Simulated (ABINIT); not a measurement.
# The band structure of HfPbO₃

HfPbO₃ (space group Pm3̄m, No. 221), with a = 4.155 Å. The bands below were computed with LDA in ABINIT (a plane-wave cutoff of 980 eV). Dots are the computed points. Zero is the top of the valence band.

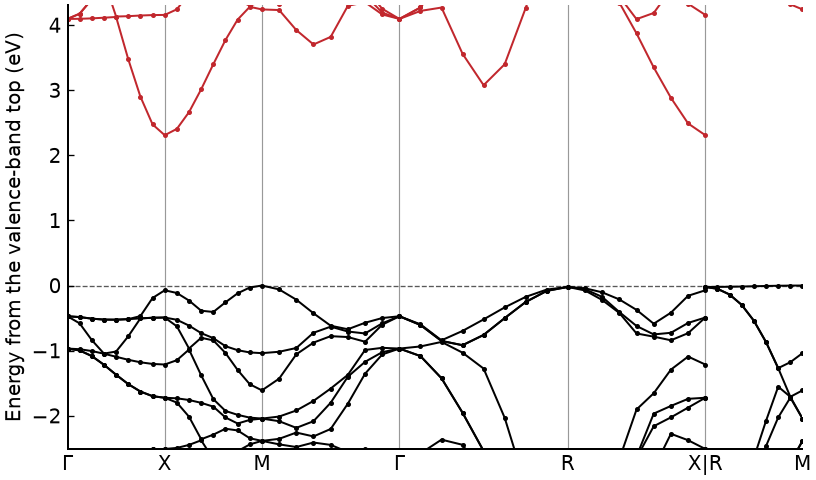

**Where on the path does the valence band peak?** At M.

**Where is the bottom of the conduction band?** At X.

**Is the gap on this path direct, and how large is it?** Indirect, 2.31 eV; the smallest vertical gap is 2.38 eV.

LDA as a rule gives too small a gap, so the measured one is probably larger. No spin–orbit coupling is included, which for Pb and Hf changes the bands noticeably.

Measured cost of this study's runs, whether or not they are used above (ABINIT, LDA, HfPbO3, 5 atoms, cutoff 36 Ha), all on 4 MPI ranks of Arm Neoverse V2, shared host:

| run | k-mesh | wall time |
| --- | --- | --- |
| SCF | 6×6×6 | 31 s |
| bands | – | 39 s |

Each time is that of one step. Some steps read the files of earlier runs, which need not all be listed here.
